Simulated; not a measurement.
# KCl: candidate structures

3 trial structures of KCl are relaxed, then compared.

Program: an electronic-structure code. Level of theory: DFT PBE, scalar-relativistic, plane waves, PAW. These are calculated values, not measurements.

## Step 1: The starting structure

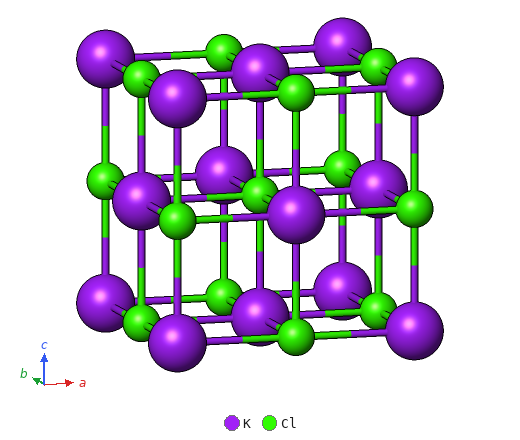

Start, viewed slightly off an axis; potassium purple, chlorine green. Atoms on the faces are drawn again on the opposite ones. The cell drawn here is the conventional one.

Structure file:

```
K Cl
1.0
     0.00000    3.14187    3.14187
     3.14187    0.00000    3.14187
     3.14187    3.14187    0.00000
K Cl
1 1
Direct
  0.00000 0.00000 0.00000
  0.50000 0.50000 0.50000
```

This is candidate A: structure listed in a database for this formula (Fm-3m, No. 225).

## Step 2: A first look at the start (candidate A)

Contents of input.yaml:

```yaml
crystal:
  lattice:
    - [0.0, 3.1418713, 3.1418713]
    - [3.1418713, 0.0, 3.1418713]
    - [3.1418713, 3.1418713, 0.0]
  atoms:
    - { symbol: K, position: [0.0, 0.0, 0.0] }
    - { symbol: Cl, position: [0.5, 0.5, 0.5] }
basis:
  ecutwfc: 420
kpoints:
  mp_grid: { grid: [6, 6, 6] }
hamiltonian:
  xc: pbe
scf:
  occupations: { method: gaussian, width: 0.1 }
  lower_state_search: "off"
output:
  forces: true
  stress: true
  eigenvalues: true
```

Started as:

```bash
$ dft run input.yaml --threads 1 --pin off --max-ram 2560MiB --backend cpu --events-out ev --progress --plain --runs-dir out
```

Standard output:

```text
Warning: RAYON_NUM_THREADS=1 ignored (pool sized by the plan → 1); use --threads N
Engine: dft, x86_64-unknown-linux-gnu
Pseudopotentials: kind: paw
Pseudopotential: K, paw, valence charge 9, recommended cutoff 420 eV (normal), K.paw
Pseudopotential: Cl, paw, valence charge 7, recommended cutoff 420 eV (normal), Cl.paw
Functional definition: PBE
  parameter kappa = 0.804
  parameter beta = 0.06672455060314922
  exchange = pbe_x(kappa = kappa, mu = beta*pi^2/3)
  correlation = pbe_c(beta = beta)
Crystal: 2 atoms, lattice volume = 62.029 Å³
Basis set: ecut = 420 eV, 1243 PW (Γ), exchange–correlation on 60×60×60 points (8 copies of the dense FFT grid, shifted against one another)
Bands: 12, of which v1, the nominal top of the filled ones, is band 8 counted from 1 (7 counted from 0)
Symmetry: 48 space group operations
Space group: Fm-3m (ITA 225), of the structure as read, at distance tolerance 4.0e-5 Å
k-points: 16 of 216
Non-local potential: K, projectors of the file, l = 0: 3, l = 1: 2, l = 2: 2
Non-local potential: Cl, projectors of the file, l = 0: 2, l = 1: 2, l = 2: 2
PAW form: soft (Blöchl's): semilocal exchange-correlation on the pseudo side does not see the compensation charge
PAW one-centre angular grid: K, 110 points (default); XC on 64 Gauss nodes
PAW one-centre angular grid: Cl, 110 points (default); XC on 64 Gauss nodes
Initial density: superposition of atomic densities (neutral atoms: chi_scale 0, normalization atom), corrected by the library's trained network
Initial wavefunctions: pseudopotential atomic-orbital guess
Functional: x = pbe(κ = 0.804, μ = 0.2195149727645171), c = pbe(β = 0.06672455060314922)
SCF iter   1: F=—  HF=-2621.218889 eV  |F-HF|=—  |Δ(HF+E_count)|=         —  Δρ=1.95e-4  dr2=1.14e-5  ethr=1.77e-3  ⟨swp⟩=5.6  Hψ=1186  notcnv=0
preconditioner: auto → none  [insulator: Δε(μ)=5.197 eV  Ē_g=15.293 eV  σ=0.100 eV  W_gap=1.00  n_scr=14 (ndim 8)  ℏωp=17.6 eV  f_vac=0.079  D(μ)=0.00/eV (n_scr^D=0)  ε∞_Penn≈2.3]
SCF iter   2: F=—  HF=-2621.218724 eV  |F-HF|=—  |Δ(HF+E_count)|=   1.65e-4  Δρ=2.75e-4  dr2=7.15e-5  ethr=7.15e-8  ⟨swp⟩=3.4  Hψ=553  notcnv=0
SCF iter   3: F=—  HF=-2621.218710 eV  |F-HF|=—  |Δ(HF+E_count)|=   1.39e-5  Δρ=1.72e-4  dr2=2.70e-5  ethr=7.15e-8  ⟨swp⟩=2.0  Hψ=284  notcnv=0
SCF iter   4: F=—  HF=-2621.218703 eV  |F-HF|=—  |Δ(HF+E_count)|=   6.80e-6  Δρ=4.49e-5  dr2=5.48e-7  ethr=7.15e-8  ⟨swp⟩=2.0  Hψ=304  notcnv=0
SCF iter   5: F=—  HF=-2621.218707 eV  |F-HF|=—  |Δ(HF+E_count)|=   3.83e-6  Δρ=8.64e-5  dr2=6.31e-6  ethr=3.43e-9  ⟨swp⟩=2.6  Hψ=333  notcnv=0
SCF iter   6: F=—  HF=-2621.218705 eV  |F-HF|=—  |Δ(HF+E_count)|=   1.80e-6  Δρ=3.80e-5  dr2=1.20e-6  ethr=3.43e-9  ⟨swp⟩=2.0  Hψ=304  notcnv=0
SCF iter   7: F=-2621.218705 eV  HF=-2621.218705 eV  |F-HF|=1.99e-8  |Δ(HF+E_count)|=   4.04e-7  Δρ=5.48e-6  dr2=2.56e-8  ethr=6.25e-10  ⟨swp⟩=3.0  Hψ=735  notcnv=0
SCF 1 converged in 7 iterations: F = -2621.218705 eV  dr2 = 2.56e-8
SCF converged after 7 iterations
Free energy (F): -2621.218705 eV
Harris-Foulkes:  -2621.218705 eV  (|F-HF|=1.99e-8)
Internal energy: -2621.218705 eV  (E = F + TS)
E sigma→0 (E₀):  -2621.218705 eV
Fermi energy:    3.485918 eV
--- Per-component energies (eV) ---
  E_band       = -131.015466
  E_kinetic    = 416.348347
  E_local      = -833.349860  (includes V_loc(G=0)·N_el)
  E_nonlocal   = 41.064290
  E_hartree    = 279.434828
  E_xc         = -243.281729
  E_vxc        = -288.169075  (∫ρ·V_xc dr)
  E_paw        = -1441.185961  (= ΣΔE_a)
  E_vpaw       = -25.776236  (= ΣTr[D̂ρ^β])
  E_aug_tail   = 0.000086  (compensation charges beyond the density's cutoff)
  E_ewald      = -840.248705
  E_smearing   = -0.000000  (= −TS)
  E_closure    = -0.000000  (closes the sum)
  Σ components = -2621.218705   (vs F -2621.218705, Δ=0.00e0)
--- Forces (eV/Å), atoms counted from 1 ---
  atom   1  K     -0.00000000    -0.00000000     0.00000000
  atom   2  Cl     0.00000000    -0.00000000     0.00000000
  max |Σ_I F_I| component: 8.74e-30 eV/Å
--- Stress (GPa, compression-positive) ---
        0.842657      -0.000000      -0.000000
       -0.000000       0.842657       0.000000
       -0.000000      -0.000000       0.842657
  P = ⅓ Tr σ = 0.8427 GPa (8.427 kbar)
--- Band table (eV; the first three rows and the last of 16) ---
  k-point 0: bands = ["-26.2984", "-11.2393", "-9.7596", "-9.7596", "-9.7596", "0.8827", "0.8827", "0.8827", "6.0870", "9.2484", "9.2484", "9.2484"]
  k-point 1: bands = ["-26.2957", "-11.2911", "-9.7620", "-9.7620", "-9.6943", "0.5668", "0.7960", "0.7960", "6.7241", "9.0810", "9.5914", "9.5914"]
  k-point 2: bands = ["-26.2903", "-11.3841", "-9.7667", "-9.7667", "-9.5737", "0.0468", "0.6319", "0.6319", "7.9494", "9.1554", "10.5213", "10.5213"]
  k-point 15: bands = ["-26.2843", "-11.2131", "-9.8820", "-9.8381", "-9.7049", "0.3096", "0.4569", "0.5234", "8.1319", "9.8118", "9.9678", "11.0426"]
```

Wall time 0.55 s (1 thread of Intel Xeon 6975P-C (Granite Rapids), shared host); peak memory 0.31 GiB.

Read-out: pressure 0.8 GPa, largest force 0.00 eV/Å, gap on this mesh 5.20 eV.

## Step 3: The relaxation (candidate A)

Edit input.yaml of step 2 so:

```diff
@@ -15,4 +15,3 @@
 scf:
-  occupations: { method: gaussian, width: 0.1 }
-  lower_state_search: "off"
+  occupations: { method: gaussian, width: 0.02 }
 output:
@@ -21 +20,6 @@
   eigenvalues: true
+relax:
+  adjacent_minimum: "off"
+  f_tol: 0.01
+  max_steps: 80
+  cell: { stress_tol: 0.05 }
```

Started as:

```bash
$ dft run input.yaml --threads 1 --pin off --max-ram 2560MiB --backend cpu --events-out ev --progress --plain --runs-dir out
```

Standard output, shortened:

```text
Warning: RAYON_NUM_THREADS=1 ignored (pool sized by the plan → 1); use --threads N
[...]
[... 4 set-up lines as earlier in the session ...]
[...]
Crystal: 2 atoms, lattice volume = 62.029 Å³
[...]
  F+E_penalty+E_count = -2621.22609599 eV   max|allowed force component| = 2.514e-30 eV/Å   (the final SCF, on the basis selected at the relaxed cell)
  cell:  # Å, volume = 64.8533 Å³
    - [1.3757504488818095e-33, 3.1888501760115093, 3.1888501760115093]
    - [3.1888501760115093, 8.853208907156085e-34, 3.1888501760115093]
    - [3.1888501760115093, 3.1888501760115093, 1.2101508578127033e-34]
  atoms:
    - { symbol: K, position: [4.150440746853113e-36, -4.4697054197053e-36, -4.4697054197099465e-36] }
    - { symbol: Cl, position: [0.5, 0.5, 0.5] }
```

Run time: 2 s. Hardware: 1 thread of Intel Xeon 6975P-C (Granite Rapids), shared host; peak memory 0.34 GiB.

Relaxation path:

```csv
step,E - E(step 1) (eV/cell),largest force component (eV/Å),pressure (GPa),volume (Å³)
1,0.0000,0.0000,0.84,62.03
2,-0.0058,0.0000,0.38,63.56
3,-0.0074,0.0000,0.03,64.85
4,-0.0074,0.0000,0.03,64.85
```

Step 1 is the start. Step 4 repeats the geometry before it on a plane-wave basis chosen anew for that cell, so its energy need not be comparable with the rows above.

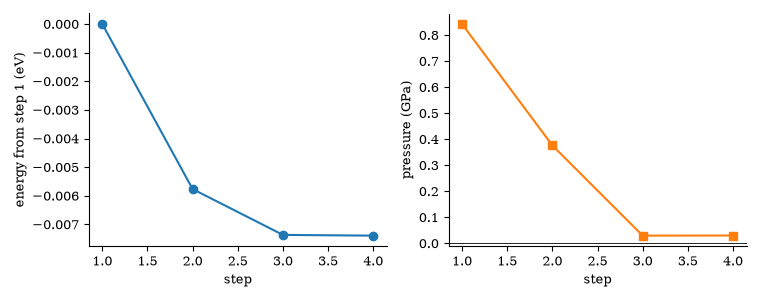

Energy and pressure along the relaxation.

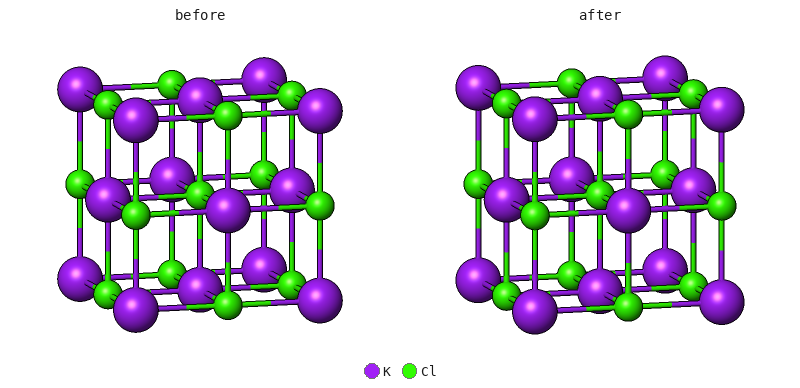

Before and after, at one scale. The change is too small to see at this scale.

Lengths and angles in the start's conventional setting:

|  | before | after | change |
| --- | --- | --- | --- |
| a (Å) | 6.284 | 6.378 | +1.5 % |
| b (Å) | 6.284 | 6.378 | +1.5 % |
| c (Å) | 6.284 | 6.378 | +1.5 % |
| volume (Å³/atom) | 31.01 | 32.43 | +4.6 % |
| shortest distance (Å) | 3.142 | 3.189 | +1.5 % |
| space group (0.01 Å) | Fm-3m | Fm-3m | same |

Forces and stress were held to the start's 48 operations: a distortion of lower symmetry was not tested.

## Step 4: Variant: occupations.method methfessel_paxton, occupations.width 0.005, eigensolver.kind davidson, n_extra_bands 4

Contents of input.yaml:

```yaml
crystal:
  lattice:
    - [0.0, 3.188850176, 3.188850176]
    - [3.188850176, 0.0, 3.188850176]
    - [3.188850176, 3.188850176, 0.0]
  atoms:
    - { symbol: K, position: [0.0, 0.0, 0.0] }
    - { symbol: Cl, position: [0.5, 0.5, 0.5] }
basis:
  ecutwfc: 420
kpoints:
  mp_grid: { grid: [6, 6, 6] }
hamiltonian:
  xc: pbe
scf:
  occupations: { method: methfessel_paxton, width: 0.005 }
  eigensolver: { kind: davidson }
  n_extra_bands: 4
output:
  forces: true
  eigenvalues: true
  stress: true
```

Started as:

```bash
$ dft run input.yaml --threads 1 --pin off --max-ram 2560MiB --backend cpu --events-out ev --progress --plain --runs-dir out
```

Standard output:

```text
Warning: RAYON_NUM_THREADS=1 ignored (pool sized by the plan → 1); use --threads N
scf.n_extra_bands = 4 over 8 filled bands (N_el = 16.0): the run solves 12 bands
[... 9 set-up lines as earlier in the session ...]
Crystal: 2 atoms, lattice volume = 64.853 Å³
Basis set: ecut = 420 eV, 1243 PW (Γ), exchange–correlation on 64×64×64 points (8 copies of the dense FFT grid, shifted against one another)
Bands: 12, of which v1, the nominal top of the filled ones, is band 8 counted from 1 (7 counted from 0)
[... 2 set-up lines as earlier in the session ...]
k-points: 16 of 216
[... 8 set-up lines as earlier in the session ...]
SCF iter   1: F=—  HF=-2621.225644 eV  |F-HF|=—  |Δ(HF+E_count)|=         —  Δρ=2.92e-4  dr2=6.90e-5  ethr=1.77e-3  ⟨swp⟩=13.2  Hψ=1085  notcnv=0
preconditioner: auto → none  [insulator: Δε(μ)=5.044 eV  Ē_g=15.204 eV  σ=0.005 eV  W_gap=1.00  n_scr=14 (ndim 8)  ℏωp=17.3 eV  f_vac=0.097  D(μ)=0.00/eV (n_scr^D=0)  ε∞_Penn≈2.3]
iter 2 solved again at ethr=2.63e-8 eV; its pass at ethr=4.31e-7 eV (dr2=4.21e-6 eV) is discarded
SCF iter   2: F=—  HF=-2621.226087 eV  |F-HF|=—  |Δ(HF+E_count)|=   4.43e-4  S|Δr|=    0.00e0  Δρ=1.12e-4  dr2=4.21e-6  ethr=2.63e-8  ⟨swp⟩=3.4  Hψ=1244  notcnv=0  defer=22
SCF iter   3: F=—  HF=-2621.226092 eV  |F-HF|=—  |Δ(HF+E_count)|=   5.65e-6  S|Δr|=    0.00e0  Δρ=5.43e-5  dr2=8.13e-7  ethr=2.63e-8  ⟨swp⟩=3.8  Hψ=463  notcnv=0  defer=15
SCF iter   4: F=-2621.226096 eV  HF=-2621.226096 eV  |F-HF|=2.34e-7  |Δ(HF+E_count)|=   3.56e-6  S|Δr|=    0.00e0  Δρ=1.27e-5  dr2=6.40e-8  ethr=5.08e-9  ⟨swp⟩=3.5  Hψ=465  notcnv=0  defer=11
SCF 1 converged in 4 iterations: F = -2621.226096 eV  dr2 = 6.40e-8
  Residual-converged pass: ⟨swp⟩=3.0  Hψ=417  notcnv=0  max |occ|·‖R‖ = 6.6e-6 eV (tolerance 6.7e-6 eV)  dr2=6.47e-8  dr2_onsite=2.51e-9  max |Δocc| = 0.0e0
SCF converged after 4 iterations
Stability not checked: this state was not tested for a lower state beside it, because cold or Methfessel-Paxton smearing, or corrected tetrahedra, fill the levels in a way that the test cannot read (fill_not_monotonic; see scf.lower_state_search)
Free energy (F): -2621.226096 eV
Harris-Foulkes:  -2621.226096 eV  (|F-HF|=2.34e-7)
Internal energy: -2621.226096 eV  (E = F + TS)
E sigma→0 (E₀):  -2621.226096 eV
Fermi energy:    3.119163 eV
Step filling:    the computed levels leave a gap of 5.0529 eV = 1010.6 smearing widths at the electron count; against every level under it full and every level over it empty, smearing changes F+E_penalty+E_count by +0.00e0 meV and its σ→0 estimate by +0.00e0 meV
--- Per-component energies (eV) ---
  E_band       = -136.232759
  E_kinetic    = 415.811946
  E_local      = -852.465745  (includes V_loc(G=0)·N_el)
  E_nonlocal   = 41.009215
  E_hartree    = 286.515996
  E_xc         = -243.078130
  E_vxc        = -287.888435  (∫ρ·V_xc dr)
  E_paw        = -1441.149496  (= ΣΔE_a)
  E_vpaw       = -25.736317  (= ΣTr[D̂ρ^β])
  E_aug_tail   = 0.000086  (compensation charges beyond the density's cutoff)
  E_ewald      = -827.869967
  E_smearing   = -0.000000  (= −TS)
  E_closure    = 0.000000  (closes the sum)
  Σ components = -2621.226096   (vs F -2621.226096, Δ=0.00e0)
--- Forces (eV/Å), atoms counted from 1 ---
  atom   1  K     -0.00000000     0.00000000    -0.00000000
  atom   2  Cl     0.00000000    -0.00000000     0.00000000
  max |Σ_I F_I| component: 1.64e-29 eV/Å
--- Stress (GPa, compression-positive) ---
        0.030084      -0.000000       0.000000
        0.000000       0.030084      -0.000000
        0.000000       0.000000       0.030084
  P = ⅓ Tr σ = 0.0301 GPa (0.301 kbar)
--- Band table (eV; the first three rows and the last of 16) ---
  k-point 0: bands = ["-26.6983", "-11.4810", "-10.1587", "-10.1587", "-10.1587", "0.5927", "0.5927", "0.5927", "5.6456", "8.9310", "8.9310", "8.9310"]
  k-point 1: bands = ["-26.6961", "-11.5284", "-10.1608", "-10.1608", "-10.0994", "0.2998", "0.5153", "0.5153", "6.2577", "8.7548", "9.2587", "9.2587"]
  k-point 2: bands = ["-26.6918", "-11.6134", "-10.1650", "-10.1650", "-9.9903", "-0.1837", "0.3682", "0.3682", "7.4773", "8.7640", "10.1444", "10.1444"]
  k-point 15: bands = ["-26.6871", "-11.4585", "-10.2610", "-10.2244", "-10.1083", "0.0470", "0.1999", "0.2513", "7.8262", "9.3844", "9.4627", "10.5649"]
```

Wall time 0.66 s (1 thread of Intel Xeon 6975P-C (Granite Rapids), shared host); peak memory 0.31 GiB.

```
    run     ending       energy change  pressure (GPa)  gap (eV)  force (eV/Å)  cycles    time
 step 3  converged                   0             0.0      5.05          0.00       -     2 s
variant  converged  0.0 meV/atom (σ→0)             0.0      5.05          0.00       4  0.66 s
```

Changing the smearing and solver hardly moves the energy: 0.0 meV/atom.

## Step 5: Candidate B: structure listed in a database for this formula (Pm-3m, No. 221)

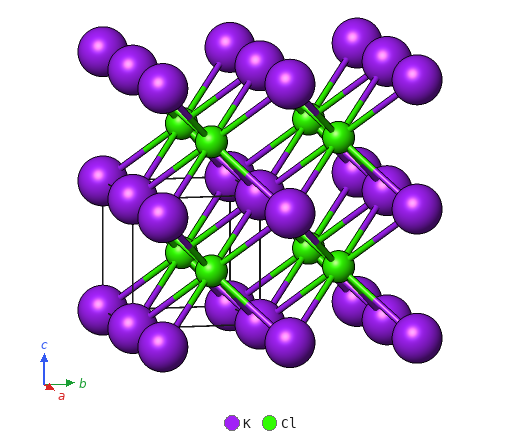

The start of candidate B, seen slightly off an axis (potassium purple, chlorine green); 2×2×2 cells, with atoms on the faces drawn twice.

```
CELL_PARAMETERS angstrom
3.83920 0.00000 0.00000
0.00000 3.83920 0.00000
0.00000 0.00000 3.83920
ATOMIC_POSITIONS crystal
K 0.00000 0.00000 0.00000
Cl 0.50000 0.50000 0.50000
```

[end of part 1 of 4]
